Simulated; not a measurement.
# GeS: p-type power factor against doping

GeS (space group Pnma, No. 62); a = 10.481 Å, b = 3.646 Å and c = 4.299 Å, at 300 K. The bands were computed in the unnamed code with PBEsol on 4 × 12 × 10 k-points. The Boltzmann equation is solved for rigid bands with a constant relaxation time τ. The run uses the measured cell.

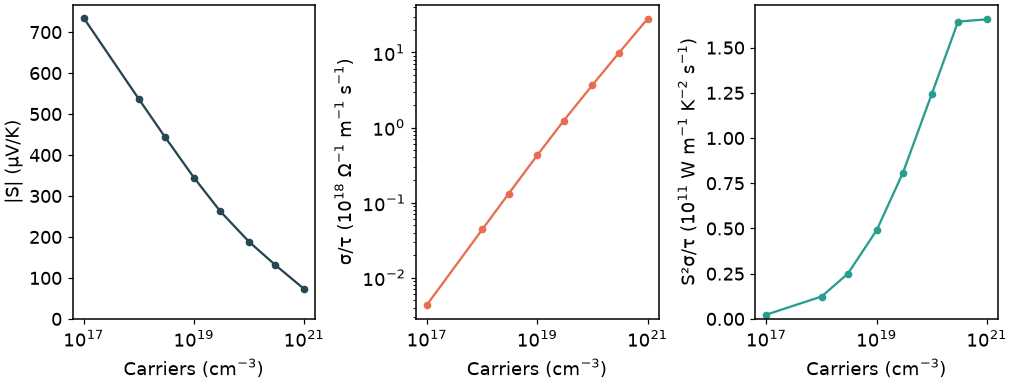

More holes conduct better but lower |S|; S²σ weighs the two. Here S²σ/τ still rises at 10²¹ cm⁻³, the heaviest doping shown, where |S| is 73 µV/K. To turn this into a power factor one needs τ, which these bands don't give: with τ = 10 fs it would be 17 µW cm⁻¹ K⁻². Whether the crystal can be doped that far is another question. The bands have no spin–orbit coupling, which in a crystal with Ge shifts and splits the band edges somewhat.

Wall times in the study that this comes from, which may hold more runs than are used here (unnamed code, PBEsol, GeS, 8 atoms, k-mesh 4×8×6, cutoff 420 eV), all on 4 threads of Arm Neoverse V1, shared host:

| run | dense mesh | runs | wall time |
| --- | --- | --- | --- |
| SCF | – | 1 | 8.7 s |
| SCF, dense-mesh levels and bands, from a saved state | 4×12×10 | 1 | 24 s |
| SCF and states at listed k-points, from a saved state | – | 3 | 13 to 32 s each |
